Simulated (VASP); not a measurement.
# A VASP study of MoSe2 (AM05): structure first, properties next, part 10 of 10

How well does AM05 reproduce what experiment finds for MoSe2? The cell is relaxed first, and properties follow on it. The start is a cell from a database of measured crystal structures.

VASP 6.6.1, plane waves and PAW; the level of theory is named at each step.

Still holding for the runs below: Spin-orbit coupling is off here; it would split degenerate levels.

So far, gap on the k-mesh (eV): step 2 (full relaxation (AM05)) 1.22; step 8 (response to an electric field (AM05)) 1.26; step 9 (independent-particle dielectric function (AM05)) 1.19; step 10 (core-level energies (AM05)) 1.26; step 12 (starting orbitals for the hybrid) 1.20.

The database entry behind the starting cell has ideal inner coordinates that were not refined, so it need not match the best structure at ambient conditions.

**14. Band structure (TB-mBJ) (continued)**

Level of this step: TB-mBJ; plane waves and PAW (Mo_sv, Se) (VASP).

Parts of OUTCAR (step 14):

```text
   NELECT =      52.0000    total number of electrons

 E-fermi :   5.9092

 k-point     1 :       0.0000    0.0000    0.0000
  band No.  band energies     occupation
    ...
     22       4.3864      2.00000
     23       4.3864      2.00000
     24       4.4544      2.00000
     25       4.9739      2.00000
     26       5.6905      2.00000
     27       8.5894      0.00000
     28       8.5894      0.00000
     29       8.6180      0.00000
     30       8.6180      0.00000
     31       8.7847      0.00000
    ...

  Total      -28.8003241    -28.8003241    -37.9816834      0.0000000      0.0000000      0.0000000
  in kB     -362.9954237   -362.9954237   -478.7160447      0.0000000      0.0000000      0.0000000
  external PRESSURE =    -401.5689641 kB  Pullay stress =       0.0000000 kB

 POSITION                                       TOTAL-FORCE (eV/Angst)
 -----------------------------------------------------------------------------------
     -0.00000      1.88504      3.44233         0.000000      0.000000      0.000000
      1.63250      0.94252     10.32698        -0.000000     -0.000000      0.000000
     -0.00000      1.88504      8.66443         0.000000     -0.000000     -0.146684
      1.63250      0.94252      1.77978        -0.000000      0.000000     -0.146684
     -0.00000      1.88504     11.98953        -0.000000     -0.000000      0.146684
      1.63250      0.94252      5.10488         0.000000      0.000000      0.146684
 -----------------------------------------------------------------------------------
    total drift:                               -0.000000      0.000000     -0.000000

  FREE ENERGIE OF THE ION-ELECTRON SYSTEM (eV)
  ---------------------------------------------------
  free  energy   TOTEN  =       871.5145029471 eV

  energy  without entropy=      871.5145029471  energy(sigma->0) =      871.51450295

[... 9 parts as in an earlier step ...]

[... 8 further parts left out ...]
```

This functional is a potential without an energy, so its energies, forces and stress mean nothing and are not read.

This step gave:

```yaml
scf_cycles: 83
bands: 42
irreducible_k_points: 20
fermi_energy: 5.909 eV
least_gap_on_mesh_and_path: 1.375 eV
least_direct_gap_on_mesh_and_path: 1.532 eV
conduction_bottom_at_k: 0.1778, 0.1778, 0
```

Electronic bands along the path, in eV, zero at the valence-band top; v1 is the highest filled band, c1 the lowest empty one:

```
    point     v4     v3     v2     v1    c1    c2    c3    c4
        Γ  -1.30  -1.24  -0.72   0.00  2.90  2.90  2.93  2.93
        M  -0.84  -0.78  -0.77  -0.75  1.93  1.95  2.29  2.47
        K  -2.36  -2.36  -0.09  -0.01  1.52  1.52  2.37  2.89
        Γ  -1.30  -1.24  -0.72   0.00  2.90  2.90  2.93  2.93
        A  -1.31  -1.31  -0.21  -0.21  2.91  2.91  2.91  2.91
        L  -0.80  -0.80  -0.77  -0.77  1.94  1.94  2.39  2.39
        H  -2.41  -2.41  -0.05  -0.05  1.53  1.53  2.61  2.61
        A  -1.31  -1.31  -0.21  -0.21  2.91  2.91  2.91  2.91
jump to L  -0.80  -0.80  -0.77  -0.77  1.94  1.94  2.39  2.39
        M  -0.84  -0.78  -0.77  -0.75  1.93  1.95  2.29  2.47
jump to K  -2.36  -2.36  -0.09  -0.01  1.52  1.52  2.37  2.89
        H  -2.41  -2.41  -0.05  -0.05  1.53  1.53  2.61  2.61
```

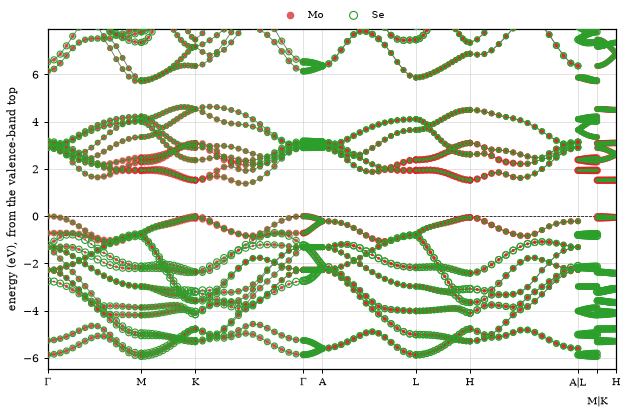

Electronic bands along the path; dots are coloured as in the legend, and their area grows with the weight.

The gap moves by +0.21 eV against AM05.

**15. Summary of results**

```yaml
relaxed_volume: 21.19 Å³/atom
relaxed_conventional_cell_a_b_c: 3.265, 3.265, 13.769 Å; angles 90.0, 90.0, 120.0°
space_group_after_relaxing_within_0p02_a: P6_3/mmc (No. 194)
band_gap: 1.17 eV, indirect (least direct gap of that run 1.54 eV)
gap_among_the_points_of_the_dos_mesh_alone_an_upper_bound: 1.19 eV
highest_zone_centre_mode: 356 cm⁻¹
strongest_peak_of_eps_2_mean_over_directions: 3.04 eV
eps_1_at_zero_frequency_no_local_fields_mean: 14.0
shallowest_level_of_the_frozen_cores: Se3 3d, 47.3 eV deep
band_gap_am05_soc: 1.16 eV, indirect (least direct gap of that run 1.47 eV)
band_gap_hse06: 1.76 eV, indirect (least direct gap of that run 2.01 eV)
band_gap_tb_mbj: 1.38 eV, indirect (least direct gap of that run 1.53 eV)
```

In words: With AM05, MoSe2 relaxes to 21.19 Å³/atom in space group P6_3/mmc (held by the symmetry of the run) and has an indirect gap of 1.17 eV (1.76 eV with HSE06). Against the listed cell the volume lies +5.3 % (a -0.7 %, c +6.7 %). Response to an electric field (AM05): Mean Born effective charge: Mo1 -1.49, Se3 0.75 e. Band structure (AM05 + SOC): On this path the gap is indirect, 1.16 eV, with the valence top at Γ and the conduction bottom between K and Γ. The least direct gap is 1.47 eV. Bands along the symmetry lines (HSE06): The path shows an indirect gap of 1.76 eV (valence top at Γ, conduction bottom between K and Γ). The least direct gap is 2.01 eV. Band structure (TB-mBJ): The path shows an indirect gap of 1.38 eV (valence top at Γ, conduction bottom between K and Γ). The least direct gap is 1.53 eV. The other levels ran on the cell relaxed with AM05, and without spin-orbit coupling unless named. The gaps belong to a cell whose volume lies +5.3 % from the listed one, and gaps move with volume, which bears on their distance from experiment. LASPH was switched on together with spin-orbit coupling, so shifts put down to the coupling hold both changes. Spin-orbit coupling moves the gap of AM05 by -0.01 eV and its direct gap by -0.07 eV; the levels run without it lack a shift of about this size, which bears on their distance from experiment. Semilocal functionals usually underestimate gaps. Modes at Γ alone can't show that the crystal is stable at other wave vectors, and the LO-TO splitting is not included. The bonds form layers, and without a dispersion term the spacing between them, and what depends on it, is unreliable. No search among competing phases was made, and a listed structure need not be the one stable at ambient conditions. All values are for a static lattice at zero temperature.

Calculation against experiment:

```
                 quantity  measured             AM05  AM05, spin-orbit coupling            HSE06           TB-mBJ
   lattice constant a (Å)     3.285   3.265 (-0.6 %)                          -                -                -
   lattice constant c (Å)    12.921  13.769 (+6.6 %)                          -                -                -
band gap (least gap) (eV)      1.16  1.17 (+0.01 eV)            1.16 (-0.00 eV)  1.76 (+0.60 eV)  1.38 (+0.22 eV)
   Raman mode, E1g (cm⁻¹)     167.8     169 (+0.7 %)                          -                -                -
   Raman mode, A1g (cm⁻¹)     240.6     242 (+0.5 %)                          -                -                -
```

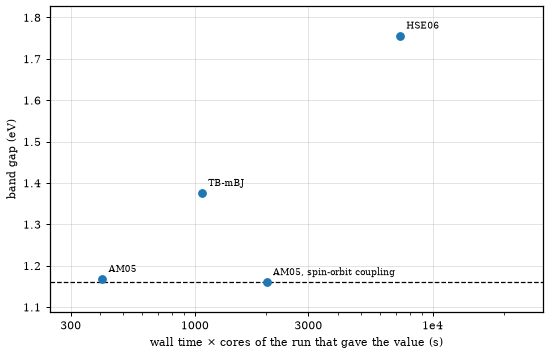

The band gap by level, against the cost of each run; the dashed line is the measured value.

Measured values from arxiv:1906.09923 (2019) and arxiv:2208.02505 (2022).

How well it matches: The lattice constant a is off by -0.6 %: good agreement. The lattice constant c is off by +6.6 %: a clear miss. For the band gap, of the levels listed nearest comes AM05, spin-orbit coupling (-0.00 eV, good agreement) and farthest HSE06 (+0.60 eV, a clear miss). An optical gap can lie under the band gap by the exciton's binding. Zero-point and thermal motion shift the measured gap. The Raman mode is off by +0.7 %: good agreement. The Raman mode is off by +0.5 %: good agreement. The grades are ours: good and fair within 0.7 and 1.5 % for the lattice constant a, 0.8 and 2 % for the lattice constant c and 3 and 7 % for the Raman mode. For lattice constants and Raman mode the calculation has a static lattice, without zero-point motion or thermal expansion.

Wall times in the study that this comes from, which may hold more runs than are used here (VASP, MoSe2, 6 atoms, cutoff 400 eV), all on 4 MPI ranks of Intel Xeon Platinum 8375C at 2.90GHz (Ice Lake), shared host:

| run | level | k-mesh | runs | wall time |
| --- | --- | --- | --- | --- |
| cell relaxation | AM05 | 8×8×2 | 2 | 2.7 to 5.4 min each |
| SCF | AM05 | 8×8×2 | 2 | 25 to 30 s each |
| SCF and bands | AM05 | 8×8×2 | 1 | 1.7 min |
| SCF and DOS | AM05 | 12×12×3 | 1 | 44 s |
| DFPT phonons and dielectric response | AM05 | 8×8×2 | 1 | 14 min |
| dielectric response | AM05 | 9×9×2 | 1 | 7.1 min |
| SCF and optical response | AM05 | 12×12×3 | 1 | 1.7 min |
| SCF and bands | AM05, spin-orbit | 6×6×2 | 1 | 8.4 min |
| SCF | AM05 | 5×5×1 | 1 | 12 s |
| SCF and bands | HSE06 | 5×5×1 | 1 | 30 min |
| SCF and bands | TB-mBJ | 8×8×2 | 1 | 4.5 min |

[Lines on the potential files, build, host, timing and source positions are cut from VASP's logs without a mark.]

[Logs are printed without paths, hosts, clocks, repeated set-up lines and the standing remarks that a program may print on its own settings, such as how far it seeks lower states.]

[Hosts, paths, dates, database ids (printed as entryN), source tags and the programs' standing remarks are cut or masked in the printed files.]

[A measured line is paired with the nearest computed mode of its activity, which favours agreement.]

[In band tables of VASP the shares of atoms and orbitals are scaled to a sum of 1 inside the atoms' spheres.]
